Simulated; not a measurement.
# CaBr: biaxial against axial strain

Program: an electronic-structure code. Level of theory: DFT PBEsol, scalar-relativistic, plane waves, PAW. These are calculated values, not measurements.

## (1) The starting structure

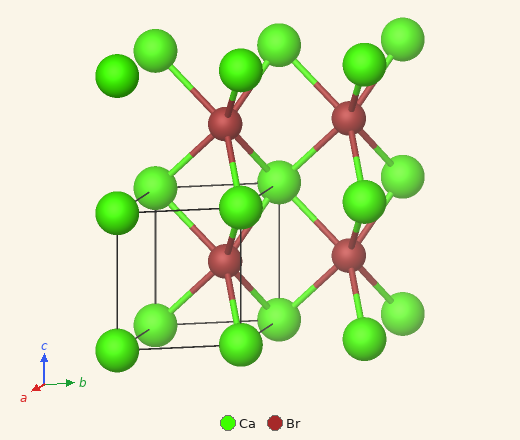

The starting structure, seen slightly off an axis (calcium green, bromine red). 1×2×2 cells are drawn. Atoms on the faces are drawn again on the opposite ones.

Coordinates:

```
Ca Br
1.0
     3.91702    0.00000    0.00000
    -1.95851    3.39224    0.00000
     0.00000    0.00000    4.34103
Ca Br
1 1
Direct
  0.00000 0.00000 0.00000
  0.33333 0.66667 0.50000
```

The structure comes from the Materials Project (structure only). Such an entry need not be the stable form.

## (2) Quick check of gap, pressure and forces

input.yaml

```yaml
crystal:
  lattice:
    - [3.9170223818, 0.0, 0.0]
    - [-1.9585111909, 3.3922408898, 0.0]
    - [0.0, 0.0, 4.341034]
  atoms:
    - { symbol: Ca, position: [0.0, 0.0, 0.0] }
    - { symbol: Br, position: [0.33333333, 0.66666667, 0.5] }
basis:
  ecutwfc: 420
kpoints:
  mp_grid: { grid: [6, 6, 4] }
hamiltonian:
  xc: pbesol
scf:
  occupations: { method: gaussian, width: 0.1 }
output:
  forces: true
  stress: true
  eigenvalues: true
```

Q: Estimate wall time and peak memory on 1 thread of an x86-64 CPU, shared host.

About 1.1 s, with a peak of 0.35 GiB.
